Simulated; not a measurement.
## AlAs (F-43m): mode 4 T2 against carriers, fitted and tested on a withheld row

System: AlAs (F-43m), 1 Al and 1 As in the cell. Cell as run: a = 3.980, b = 3.980, c = 3.980 Å, angles 60.0, 60.0, 60.0°, 2 atoms. From the study “AlAs (F-43m): zone-centre modes against carrier density”.

Method: DFT LDA, scalar-relativistic, plane waves, PAW; PAW set soft_1. Settings shared by all rows: cutoff 420 eV. At 2 and 10 × 10²⁰ cm⁻³ the coarser mesh moves the optical modes by up to 0.02 cm⁻¹, a measure of the error left by the mesh there. The response is adiabatic: the carriers follow the ions at once. Where they cannot, as for a zone-centre mode faster than their scattering, measured shifts differ, and line shapes are not given here. The background stands for dopants without their size, scattering or local bonds, and the cell is that of the neutral crystal, although carriers also change the volume at rest, which would shift the modes as well. In a polar crystal the carriers also screen the field of the longitudinal modes, often the largest effect; only modes without that field are treated here.

Electrons count positive and holes negative; without the LO-TO term; modes are tracked from the neutral crystal by their patterns, and those within 0.3 cm⁻¹ of each other stand once; the cell of the neutral crystal is kept and the atoms are relaxed where symmetry leaves them free; all runs use 36×36×36 k points and Fermi-Dirac smearing of 0.03 eV.

The table, with one value held back:

| carriers (10²⁰ cm⁻³) | mode 4 T2 (cm⁻¹) |
| --- | --- |
| 0 | 358.35 |
| 1 | 357.92 |
| 2 | 357.48 |
| 4 | 356.55 |
| 6 | 355.63 |
| 10 | ? |
| 15 | 351.45 |

**Question.** What mode 4 T2 should the row at carriers = 10 10²⁰ cm⁻³ hold? Fit a suitable law to the other rows.

**Law.** No simple law fixes the shift; it is smooth in the density once the band edge is well sampled, so an empirical parabola is fitted to the doped rows. In symbols, ω = c0 + c1 x + c2 x², x in 10²⁰ cm⁻³, with mode 4 T2 in cm⁻¹.

**Fit.** Least squares on 5 rows gives c0 = 358.384, c1 = -0.45637 and c2 = -3.9365e-4.

| carriers (10²⁰ cm⁻³) | computed | fit | computed − fit |
| --- | --- | --- | --- |
| 1 | 357.92 | 357.927 | -0.007 |
| 2 | 357.48 | 357.470 | 0.010 |
| 4 | 356.55 | 356.552 | -0.002 |
| 6 | 355.63 | 355.632 | -0.002 |
| 15 | 351.45 | 351.450 | 0.000 |

At x = 4 the slope c1 + 2 c2 x is -0.46 cm⁻¹ for each 10²⁰ cm⁻³.

**Prediction.** At carriers = 10 10²⁰ cm⁻³ the law predicts 353.781 cm⁻¹. The computed value is 353.75 cm⁻¹, 0.031 below the prediction (under 0.1 % of it). The row lies between fitted rows, so this is an interpolation. The miss is 5.4 times the rms residual of the fit, 0.006.

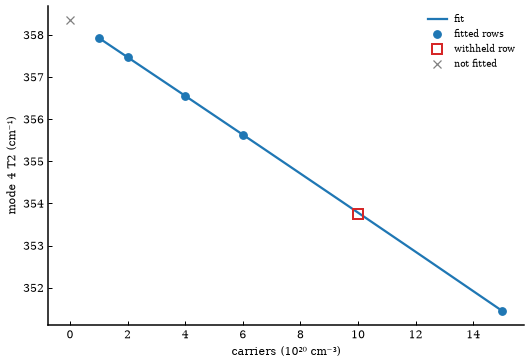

The rows, the fitted law and the withheld row.

Measured cost of this study's runs, whether or not they are used above (LDA, AlAs, 2 atoms, cutoff 420 eV), all on 8 threads of Arm Neoverse V2, shared host:

| run | charge | k-mesh | runs | wall time |
| --- | --- | --- | --- | --- |
| cell relaxation | 0 | 8×8×8 | 2 | 1.1 to 1.9 s each |
| SCF | -0.06688 to 0 | 36×36×36 | 7 | 10 to 14 s each |
| DFPT phonons | -0.06688 to 0 | 29×29×29 to 36×36×36 | 9 | 54 s to 1.7 min each |

[Hosts, paths, dates, database ids (printed as entryN), source tags and the programs' standing remarks are cut or masked in the printed files.]
